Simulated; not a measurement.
# Atoms in SrRu₂As₂

SrRu₂As₂ in the tetragonal space group I4/mmm, with a = 4.167 Å and c = 10.954 Å. Cell and atoms were relaxed with PBEsol.

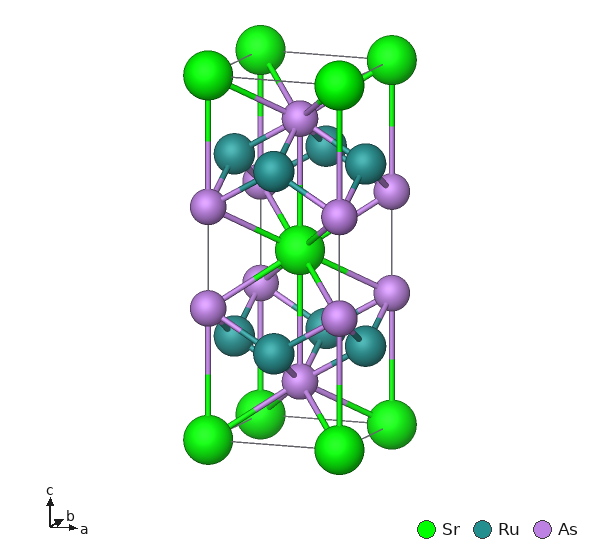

An atom on a face belongs half to this cell, one on an edge a quarter and one at a corner an eighth, since the neighbouring cells share it. That gives:

```
element        place  drawn  share of each  atoms
     Sr  at a corner      8            1/8      1
     Sr       inside      1              1      1
     Ru    on a face      8            1/2      4
     As   on an edge      8            1/4      2
     As       inside      2              1      2
```

So the cell holds 2 Sr, 4 Ru and 4 As, which is two formula units of SrRu₂As₂.

Its volume is 190.20 Å³ and the atoms in it weigh 879.21 u, so the density is 879.21 × 1.6605 / 190.20 = 7.68 g/cm³.

Cost of the run (cell relaxation, PBEsol, SrAs2Ru2, 5 atoms, k-mesh 10×10×10, cutoff 420 eV): 26 s of wall time on 4 threads of Intel Xeon Platinum 8375C at 2.90GHz (Ice Lake), shared host.
